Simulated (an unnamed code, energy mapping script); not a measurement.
**GdSe: J from the energies of magnetic orders**

Aim: the exchange couplings of GdSe from the energies of a few collinear orders, and the ordering temperature that they give.

Calculated with the unnamed code; PBE0; plane waves, collinear spin, no spin–orbit coupling.

### Step 1. The starting structure

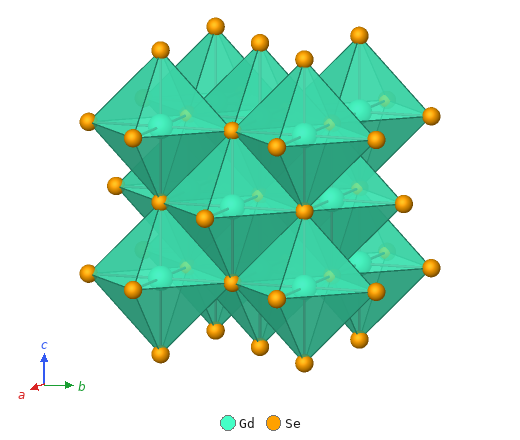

The starting structure, seen slightly off an axis (gadolinium teal, selenium orange). This picture shows the conventional cell, with its axes. Some periodic images of atoms are drawn too.

As a file:

```cif
data_structure
_symmetry_space_group_name_H-M 'P 1'
_symmetry_Int_Tables_number 1
_cell_length_a 4.0807
_cell_length_b 4.0807
_cell_length_c 4.0807
_cell_angle_alpha 60.000
_cell_angle_beta 60.000
_cell_angle_gamma 60.000
_cell_volume 48.05
loop_
_atom_site_label
_atom_site_type_symbol
_atom_site_fract_x
_atom_site_fract_y
_atom_site_fract_z
_atom_site_occupancy
Gd1 Gd 0.00000 0.00000 0.00000 1
Se2 Se 0.50000 0.50000 0.50000 1
```

A hybrid functional removes part of the self-interaction of all shells with no element-specific parameter, at many times the cost.

### Step 2. Parallel start in cell A (4 atoms)

Each cell gets its own parallel run on the same mesh, so that most of the mesh error cancels in the differences.

File input.yaml:

```yaml
crystal:
  lattice:
    - [0.0, -2.8855, -2.8855]
    - [-2.8855, 0.0, -2.8855]
    - [2.8855, 2.8855, -5.771]
  atoms:
    - { symbol: Gd, position: [0.5, 0.5, 0.5], spin: 7.0 }
    - { symbol: Gd, position: [0.0, 0.0, 0.0], spin: 7.0 }
    - { symbol: Se, position: [0.75, 0.75, 0.75] }
    - { symbol: Se, position: [0.25, 0.25, 0.25] }
magnetization:
  spin_polarized: true
kpoints:
  mp_grid: { grid: [6, 6, 6] }
hamiltonian:
  xc: pbe0
scf:
  occupations: { method: fermi_dirac, width: 0.05 }
output:
  eigenvalues: true
```

Started as:

```
$ dft run input.yaml --threads 4 --pin off --max-ram 8192MiB --backend cpu --events-out ev --progress --plain --runs-dir out
```

Numbers of over 12 decimals in the logs are rounded to 6 here.

The program printed:

```text
Engine: dft, aarch64-unknown-linux-gnu
Pseudopotentials: kind: paw
Pseudopotential: Gd, paw, valence charge 18, recommended cutoff 420 eV (normal), Gd.paw
Pseudopotential: Se, paw, valence charge 16, recommended cutoff 420 eV (normal), Se.paw
Functional definition: PBE0
  parameter a = 0.25
  parameter kappa = 0.804
  parameter beta = 0.066725
  exchange = (1 - a)*pbe_x(kappa = kappa, mu = beta*pi^2/3) + a*exact_x
  correlation = pbe_c(beta = beta)
Crystal: 4 atoms, lattice volume = 96.100 Å³
Basis set: ecut = 420 eV, 1901 PW (Γ)
Bands: 50, of which v1, the nominal top of the filled ones, is band 34 counted from 1 (33 counted from 0)
Symmetry: 24 space group operations
Space group: Fm-3m (ITA 225), of the structure as read, at distance tolerance 4.6e-5 Å
Magnetic group: BNS 225.116 (UNI 1618), of the structure as read, at distance tolerance 4.6e-5 Å
k-points: 32 of 216
Non-local potential: Gd, projectors of the file, l = 0: 3, l = 1: 2, l = 2: 2, l = 3: 3
Non-local potential: Se, projectors of the file, l = 0: 2, l = 1: 2, l = 2: 3, l = 3: 1
PAW form: soft (Blöchl's): semilocal exchange-correlation on the pseudo side does not see the compensation charge
PAW frozen core: Gd, regenerated for the run's functional, and the local potential with it (the file was generated under x = pbe(κ = 0.804, μ = 0.219515), c = pbe(β = 0.066725))
PAW frozen core: Se, regenerated for the run's functional, and the local potential with it (the file was generated under x = pbe(κ = 0.804, μ = 0.219515), c = pbe(β = 0.066725))
PAW one-centre angular grid: Gd, 590 points (default); XC on 64 Gauss nodes
PAW one-centre angular grid: Se, 590 points (default); XC on 64 Gauss nodes
Initial density: superposition of atomic densities (chi_scale 0.1, normalization cell, long waves kept (reshape's long-wave potential 0.00 eV rms))
Starting moments: Σ|m| = 14 μB on 2 of 4 sites
Initial wavefunctions: pseudopotential atomic-orbital guess
Functional: x = pbe(κ = 0.804, μ = 0.219515), c = pbe(β = 0.066725), warm-up for x = 0.75 pbe(κ = 0.804, μ = 0.219515) + 0.25 exact, c = pbe(β = 0.066725)
SCF iter   1: F=—  HF=-29612.892188 eV  |F-HF|=—  |Δ(HF+E_count)|=         —  Δρ=2.18e-1 (↑2.18e-1 ↓1.43e-1)  dr2=1.21e2  dr2_m=7.65e0  M=10.273 μB ∫|m|=10.279 μB  β_m=0.07  ethr=1.00e-1  ⟨swp⟩=4.8  Hψ=7600  notcnv=0
Mixer restart at iter 1: flushing history
preconditioner: auto → Kerker (q_TF=auto, 2.575 Å⁻¹)  [metal: Δε(μ)=0.006 eV  Ē_g=11.467 eV  σ=0.050 eV  W_gap=0.03  n_scr=28 (ndim 8)  ℏωp=25.1 eV  f_vac=0.000  D(μ)=41.09/eV (n_scr^D=1104)]
spin=Collinear: Kerker preconditioning applied to the charge; magnetization (m = ρ↑ − ρ↓) channel mixes plain (no charge-response kernel on spin).
SCF iter   2: F=—  HF=-29608.082897 eV  |F-HF|=—  |Δ(HF+E_count)|=    4.81e0  Δρ=1.99e-1 (↑1.99e-1 ↓1.27e-1)  dr2=1.87e1  dr2_m=2.17e1  M=12.238 μB ∫|m|=12.639 μB  β_m=0.93  ethr=1.00e-1  ⟨swp⟩=2.1  Hψ=6404  notcnv=0  defer=2
Mixer restart at iter 2: flushing history
SCF iter   3: F=—  HF=-29605.953309 eV  |F-HF|=—  |Δ(HF+E_count)|=    2.13e0  Δρ=1.08e-1 (↑6.53e-2 ↓1.08e-1)  dr2=2.72e0  dr2_m=6.15e0  M=13.612 μB ∫|m|=13.871 μB  β_m=0.54  ethr=2.75e-2  ⟨swp⟩=3.6  Hψ=7386  notcnv=0  defer=9
Mixer restart at iter 3: flushing history
SCF iter   4: F=—  HF=-29604.555225 eV  |F-HF|=—  |Δ(HF+E_count)|=    1.40e0  Δρ=3.90e-2 (↑3.12e-2 ↓3.90e-2)  dr2=1.96e0  dr2_m=7.61e-1  M=13.136 μB ∫|m|=13.378 μB  β_m=1.00  ethr=4.00e-3  ⟨swp⟩=3.4  Hψ=7461  notcnv=0  defer=10
SCF iter   5: F=—  HF=-29606.049336 eV  |F-HF|=—  |Δ(HF+E_count)|=    1.49e0  Δρ=1.54e-2 (↑1.54e-2 ↓1.44e-2)  dr2=1.13e0  dr2_m=1.40e-2  M=13.109 μB ∫|m|=13.329 μB  β_m=0.30  ethr=2.88e-3  ⟨swp⟩=2.9  Hψ=6879  notcnv=0  defer=9
Mixer restart at iter 5: flushing history
spin-set hold released at iteration 5 (site moments contracting): the magnetisation degrees of freedom join the quasi-Newton model from the next iteration; the mixer history was flushed
SCF iter   6: F=—  HF=-29608.002497 eV  |F-HF|=—  |Δ(HF+E_count)|=    1.95e0  Δρ=1.91e-2 (↑1.22e-2 ↓1.91e-2)  dr2=5.21e-1  dr2_m=7.83e-2  M=13.375 μB ∫|m|=13.576 μB  β_m=0.61  ethr=1.67e-3  ⟨swp⟩=3.0  Hψ=6560  notcnv=0  defer=6
[...]
eigensolver tolerance schedule: the retry pair's looser diagonalisation over-reported the residual by 0.53 of it (diagonalisation noise at 0.56 of the residual, at the tolerance the schedule requests for it); recorded, not acted on — ethr = c·dr2/N_el stays at c = 1.0e-1
[...]
SCF 1 converged in 17 iterations: F = -29610.033013 eV  dr2 = 2.88e-10
  greatest PAW one-centre occupation: 1.000 electrons in one spin orbital (limit 2), on the Se atom at site 3 (counted from 0), in its partial waves of l = 2
Initial density: handed on by an earlier stage of this run
Starting moments: Σ|m| = 14 μB on 2 of 4 sites; this step starts from the density that it was given
Initial wavefunctions: those handed on with the density
Functional: x = 0.75 pbe(κ = 0.804, μ = 0.219515) + 0.25 exact, c = pbe(β = 0.066725)
Frozen-core exchange: fock
[...]
preconditioner: auto → Kerker (q_TF=auto, 2.575 Å⁻¹)  [metal: Δε(μ)=0.006 eV  Ē_g=11.717 eV  σ=0.050 eV  W_gap=0.03  n_scr=28 (ndim 8)  ℏωp=21.4 eV  f_vac=0.000  D(μ)=1.43/eV (n_scr^D=2)]
spin=Collinear: Kerker preconditioning applied to the charge; magnetization (m = ρ↑ − ρ↓) channel mixes plain (no charge-response kernel on spin).
[...]
SCF 2 converged in 9 iterations: F = -29614.817889 eV  dr2 = 2.86e-8
  greatest PAW one-centre occupation: 1.001 electrons in one spin orbital (limit 2), on the Gd atom at site 1 (counted from 0), in its partial waves of l = 0
hybrid outer 1: dexx = +1.950e-1 eV, tail = 2.87e-1 eV
Frozen-core exchange: fock
[...]
preconditioner: auto → none  [insulator: Δε(μ)=0.176 eV  Ē_g=11.828 eV  σ=0.050 eV  W_gap=0.70  n_scr=28 (ndim 8)  ℏωp=21.4 eV  f_vac=0.000  D(μ)=0.73/eV (n_scr^D=2)]
[...]
SCF iter   6: F=-29615.044689 eV  HF=-29615.044689 eV  |F-HF|=3.76e-9  |Δ(HF+E_count)|=   4.79e-8  Δρ=9.87e-6 (↑9.87e-6 ↓3.93e-6)  dr2=4.01e-8  dr2_m=3.19e-8  M=14.172 μB ∫|m|=14.339 μB  ethr=1.34e-9  ⟨swp⟩=3.5  Hψ=6905  notcnv=0
SCF 3 converged in 6 iterations: F = -29615.044689 eV  dr2 = 4.01e-8
hybrid outer 2: dexx = +1.303e-2 eV, tail = 1.81e-2 eV, magnetization grown 1.0040 times (not accepted), Δε = 3.58e-1 eV (about 2.26e-1 eV left of the loop's levels)
Frozen-core exchange: fock
SCF iter   1: F=—  HF=-29615.061136 eV  |F-HF|=—  |Δ(HF+E_count)|=         —  Δρ=2.97e-4 (↑2.06e-4 ↓2.97e-4)  dr2=1.00e-4  dr2_m=5.26e-5  M=14.194 μB ∫|m|=14.362 μB  β_m=0.30  ethr=1.33e-4  ⟨swp⟩=2.4  Hψ=6444  notcnv=0
preconditioner: auto → none  [insulator: Δε(μ)=0.303 eV  Ē_g=11.846 eV  σ=0.050 eV  W_gap=0.89  n_scr=28 (ndim 8)  ℏωp=21.4 eV  f_vac=0.000  D(μ)=0.18/eV (n_scr^D=0)]
iter 2 solved again at ethr=7.23e-10 eV; its pass at ethr=2.74e-8 eV (dr2=4.92e-7 eV) is discarded
SCF iter   2: F=—  HF=-29615.061193 eV  |F-HF|=—  |Δ(HF+E_count)|=   5.74e-5  Δρ=4.60e-5 (↑4.60e-5 ↓4.47e-5)  dr2=8.43e-5  dr2_m=1.67e-6  M=14.194 μB ∫|m|=14.364 μB  β_m=0.65  ethr=7.23e-10  ⟨swp⟩=4.4  Hψ=16702  notcnv=0  defer=3
SCF iter   3: F=-29615.061873 eV  HF=-29615.061871 eV  |F-HF|=1.85e-6  |Δ(HF+E_count)|=   6.78e-4  Δρ=5.31e-5 (↑5.19e-5 ↓5.31e-5)  dr2=3.72e-6  dr2_m=2.28e-6  M=14.195 μB ∫|m|=14.368 μB  ethr=7.23e-10  ⟨swp⟩=5.1  Hψ=11090  notcnv=0
SCF 4 stopped early in 3 iterations: F = -29615.061873 eV  dr2 = 3.72e-6
hybrid outer 3: dexx = +7.372e-4 eV, tail = 3.75e-4 eV, Δε = 2.35e-1 eV (about 1.65e-2 eV left of the loop's levels)
Frozen-core exchange: fock
SCF iter   1: F=—  HF=-29615.060950 eV  |F-HF|=—  |Δ(HF+E_count)|=         —  Δρ=2.31e-5 (↑2.31e-5 ↓1.15e-5)  dr2=2.77e-5  dr2_m=2.18e-7  M=14.195 μB ∫|m|=14.368 μB  β_m=0.30  ethr=1.81e-7  ⟨swp⟩=4.0  Hψ=6732  notcnv=0
preconditioner: auto → none  [insulator: Δε(μ)=0.338 eV  Ē_g=11.845 eV  σ=0.050 eV  W_gap=0.90  n_scr=28 (ndim 8)  ℏωp=21.4 eV  f_vac=0.000  D(μ)=0.14/eV (n_scr^D=0)]
SCF iter   2: F=—  HF=-29615.060950 eV  |F-HF|=—  |Δ(HF+E_count)|=   2.28e-7  Δρ=1.47e-5 (↑1.47e-5 ↓9.36e-6)  dr2=2.74e-5  dr2_m=9.91e-8  M=14.195 μB ∫|m|=14.368 μB  β_m=0.59  ethr=6.84e-10  ⟨swp⟩=4.3  Hψ=8450  notcnv=0
SCF iter   3: F=—  HF=-29615.061883 eV  |F-HF|=—  |Δ(HF+E_count)|=   9.33e-4  Δρ=1.54e-5 (↑1.21e-5 ↓1.54e-5)  dr2=5.79e-7  dr2_m=1.24e-7  M=14.195 μB ∫|m|=14.369 μB  β_m=0.59  ethr=2.17e-10  ⟨swp⟩=4.8  Hψ=11161  notcnv=0
SCF iter   4: F=—  HF=-29615.061883 eV  |F-HF|=—  |Δ(HF+E_count)|=   8.47e-8  Δρ=6.89e-6 (↑6.89e-6 ↓4.25e-6)  dr2=3.33e-7  dr2_m=2.29e-8  M=14.195 μB ∫|m|=14.369 μB  β_m=0.66  ethr=2.17e-10  ⟨swp⟩=4.1  Hψ=8082  notcnv=0
SCF iter   5: F=-29615.061885 eV  HF=-29615.061885 eV  |F-HF|=5.44e-9  |Δ(HF+E_count)|=   1.62e-6  Δρ=4.94e-6 (↑4.94e-6 ↓4.87e-6)  dr2=9.22e-8  dr2_m=1.52e-8  M=14.195 μB ∫|m|=14.370 μB  ethr=2.56e-11  ⟨swp⟩=4.6  Hψ=10074  notcnv=0
SCF 5 converged in 5 iterations: F = -29615.061885 eV  dr2 = 9.22e-8
hybrid outer 4: dexx = +3.838e-6 eV, tail = 4.97e-7 eV, Δε = 5.74e-3 eV (about 1.00e-3 eV left of the loop's levels)
this state was not tested for a lower state beside it, because the functional holds exact exchange (a hybrid, or Hartree-Fock), whose exchange loop this test does not read (fock_operator); the stability check (scf.self_checks: high) cannot read this state: a pseudopotential is PAW: the check reads norm-conserving sets alone
hybrid SCF converged: 4 outer / 23 inner (+17 warm-up), last move |dexx| = 3.84e-6 eV, tail = 4.97e-7 eV
Magnetization: 14.1947 μB (41.0974 up, 26.9026 down)
Absolute magnetization: 14.3642 μB (∫|ρ↑−ρ↓|, with the PAW one-centre terms)
Spin contamination: 0.0214 ħ² per cell (⟨S²⟩ above its minimum at these occupations)
Per-site moments (μB) at R_I (Å): [(7.037521, 1.190269), (7.037521, 1.19026875), (-0.040839, 1.190269), (-0.040839, 1.19026875)]
Free energy (F): -29615.061885 eV
Frozen-core exchange: fock
Harris-Foulkes:  -29615.061885 eV  (|F-HF|=5.44e-9)
Internal energy: -29615.060193 eV  (E = F + TS)
E sigma→0 (E₀):  -29615.061039 eV
Entropy (-TS):   -0.001691 eV (-0.423 meV/atom)
Fermi energy:    14.827849 eV
--- Per-component energies (eV) ---
  E_band       = -841.948749
  E_kinetic    = 1045.125372
  E_local      = -8281.025872  (includes V_loc(G=0)·N_el)
  E_nonlocal   = -620.792055
  E_hartree    = 3841.512388
  E_xc         = -523.409698
  E_vxc        = -546.296300  (∫ρ·V_xc dr)
  E_exx        = -281.825409  (= α·E_x^exact, valence–valence)
  E_paw        = -16591.860427  (= ΣΔE_a)
  E_vpaw       = 441.676364  (= ΣTr[D̂ρ^β])
  E_aug_tail   = -0.001222  (compensation charges beyond the density's cutoff)
  E_ewald      = -8201.400659
  E_core_change = -1.382610  (= ΣΔE_core)
  E_smearing   = -0.001691  (= −TS)
  E_closure    = -0.000000  (closes the sum)
  Σ components = -29615.061885   (vs F -29615.061885, Δ=-3.64e-12)
--- Band table (eV; the first three rows and the last of 64) ---
  k-point 0 ↑: bands = [... 30 lower, 5.2241, 5.2241, 5.2242, 5.2327, 6.3131, 8.4567, 8.4567, 10.9124, ... 12 higher]
  k-point 1 ↑: bands = [... 30 lower, 5.2208, 5.2208, 5.2232, 5.2241, 6.5615, 8.5671, 8.5671, 10.3609, ... 12 higher]
  k-point 2 ↑: bands = [... 30 lower, 5.2120, 5.2120, 5.2234, 5.2239, 7.2166, 8.8887, 8.8887, 9.2673, ... 12 higher]
  k-point 31 ↓: bands = [... 30 lower, 17.7125, 17.7125, 17.7981, 17.7981, 17.9304, 17.9304, 18.0541, 18.0541, ... 12 higher]
```

Elapsed: 2 min, on 4 threads of Arm Neoverse V2, shared host; peak memory 4.3 GiB.

Spin moment in the sphere by atom:

| atom | spin moment in the sphere (μB) |
| --- | --- |
| Gd1 | 7.04 |
| Gd2 | 7.04 |
| Se3 | -0.04 |
| Se4 | -0.04 |

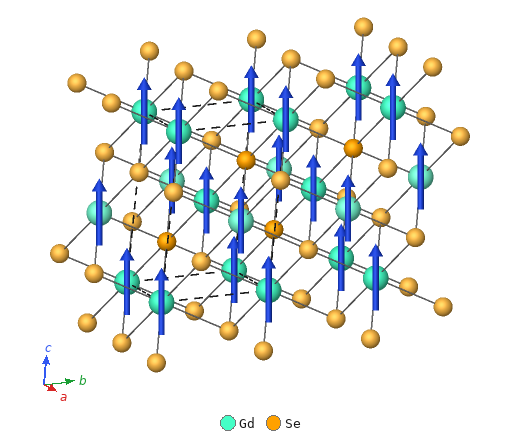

Spin moment in the sphere as arrows, the longest 7.04 μB. Up and down stand for the sign. Arrows give size and sign along the axis of quantisation, drawn up and down the page. 1×2×1 cells are drawn. Some periodic images of atoms are drawn too.

The run ends ferromagnetic.

### Step 3. Order 2: compensated +−, cell A of 4 atoms

This order reverses 6 of the 12 neighbours at 4.08 Å and 6 of the 6 neighbours at 5.77 Å, counted for an average magnetic atom.

input.yaml: that of step 2 with these lines changed.

```diff
@@ -7,3 +7,3 @@
     - { symbol: Gd, position: [0.5, 0.5, 0.5], spin: 7.0 }
-    - { symbol: Gd, position: [0.0, 0.0, 0.0], spin: 7.0 }
+    - { symbol: Gd, position: [0.0, 0.0, 0.0], spin: -7.0 }
     - { symbol: Se, position: [0.75, 0.75, 0.75] }
```

The program printed:

```text
[...]
Crystal: 4 atoms, lattice volume = 96.100 Å³
Basis set: ecut = 420 eV, 1901 PW (Γ)
Bands: 50, of which v1, the nominal top of the filled ones, is band 34 counted from 1 (33 counted from 0)
Symmetry: 12 space group operations
[...]
k-points: 32 of 216
[...]
Starting moments: Σ|m| = 14 μB on 2 of 4 sites
Starting magnetic order: antiferromagnet; a translation exchanges its spin sublattices: spin-degenerate at every k-point
[...]
the translation (0.5, 0.5, 0.5) carries every atom to within crystal.symmetry.tolerance of an atom of its element with the starting moment reversed, but both spin channels are solved: under a hybrid functional one channel is solved only on norm-conserving pseudopotentials (hamiltonian.pseudopotentials.kind)
SCF iter   1: F=—  HF=-29612.950515 eV  |F-HF|=—  |Δ(HF+E_count)|=         —  Δρ=1.81e-1 (↑1.81e-1 ↓1.81e-1)  dr2=1.12e2  dr2_m=8.32e0  M=0.001 μB ∫|m|=9.856 μB  β_m=0.08  ethr=1.00e-1  ⟨swp⟩=5.1  Hψ=7639  notcnv=0
[...]
SCF iter  25: F=-29610.101018 eV  HF=-29610.101018 eV  |F-HF|=1.27e-10  |Δ(HF+E_count)|=  1.02e-10  Δρ=2.11e-7 (↑1.79e-7 ↓2.11e-7)  dr2=1.26e-10  dr2_m=5.14e-12  M=-0.000 μB ∫|m|=14.123 μB  ethr=1.26e-12  ⟨swp⟩=3.4  Hψ=5925  notcnv=0
SCF 1 converged in 25 iterations: F = -29610.101018 eV  dr2 = 1.26e-10
[...]
Frozen-core exchange: fock
[...]
SCF 2 converged in 9 iterations: F = -29614.940479 eV  dr2 = 2.00e-8
[...]
hybrid outer 1: dexx = +1.784e-1 eV, tail = 2.64e-1 eV
Frozen-core exchange: fock
[...]
SCF 3 converged in 7 iterations: F = -29615.146512 eV  dr2 = 3.14e-8
[...]
Frozen-core exchange: fock
[...]
SCF 4 stopped early in 3 iterations: F = -29615.153213 eV  dr2 = 1.91e-5
[...]
Frozen-core exchange: fock
[...]
SCF 5 converged in 9 iterations: F = -29615.153320 eV  dr2 = 2.79e-8
[...]
Frozen-core exchange: fock
[...]
SCF 6 converged in 2 iterations: F = -29615.153318 eV  dr2 = 5.29e-9
[...]
Magnetization: -0.0003 μB (33.9999 up, 34.0001 down)
Absolute magnetization: 14.8675 μB (∫|ρ↑−ρ↓|, with the PAW one-centre terms)
[...]
Per-site moments (μB) at R_I (Å): [(7.139037, 1.190269), (-7.139154, 1.19026875), (-1.6906816547579752e-7, 1.190269), (-1.6906816508673364e-7, 1.19026875)]
Free energy (F): -29615.153318 eV
Frozen-core exchange: fock
[...]
Internal energy: -29615.151785 eV  (E = F + TS)
E sigma→0 (E₀):  -29615.152552 eV
Entropy (-TS):   -0.001534 eV (-0.383 meV/atom)
Fermi energy:    14.661292 eV
[...]
--- Band table (eV; the first three rows and the last of 64) ---
  k-point 0 ↑: bands = [... 30 lower, 10.6806, 10.7113, 10.7113, 14.3615, 14.7343, 14.7343, 15.9753, 15.9753, ... 12 higher]
  k-point 1 ↑: bands = [... 30 lower, 10.2059, 10.4795, 10.4795, 14.3813, 14.9173, 14.9173, 16.2992, 16.2992, ... 12 higher]
  k-point 2 ↑: bands = [... 30 lower, 9.2114, 9.9666, 9.9666, 14.3586, 15.2572, 15.2572, 15.9390, 17.0109, ... 12 higher]
  k-point 31 ↓: bands = [... 30 lower, 8.6024, 8.8228, 8.8448, 15.4667, 15.4816, 16.4034, 17.0322, 17.8149, ... 12 higher]
```

Run time: 2.8 min. Hardware: 4 threads; peak memory 4.3 GiB; 10 min of CPU time.

Spin moment in the sphere by atom:

| atom | spin moment in the sphere (μB) |
| --- | --- |
| Gd1 | 7.14 |
| Gd2 | -7.14 |
| Se3 | 0.00 |
| Se4 | 0.00 |

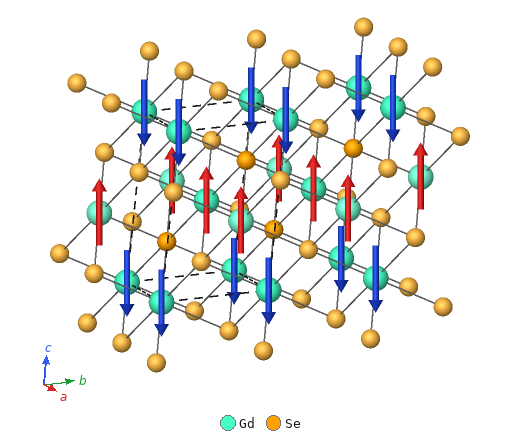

Spin moment in the sphere as arrows, the longest 7.14 μB. Up and down stand for the sign. Arrows give size and sign along the axis of quantisation, drawn up and down the page. The two directions have two colours. 1×2×1 cells are drawn. Some periodic images of atoms are drawn too.

The run ends antiferromagnetic, 45.76 meV a magnetic atom below the parallel order of its cell.

(Continued in part 2 of 2.)

[Logs and program files are shortened in this print: banners, set-up blocks, solver, clock and traceback lines can be left out without a mark of their own.]

[Logs are printed without paths, hosts, clocks, repeated set-up lines and the standing remarks that a program may print on its own settings, such as how far it seeks lower states.]

[Hosts, paths, dates, database ids (printed as entryN), source tags and the programs' standing remarks are cut or masked in the printed files.]

[Where a cell is said to come from a database of computed structures, the database is the Materials Project.]
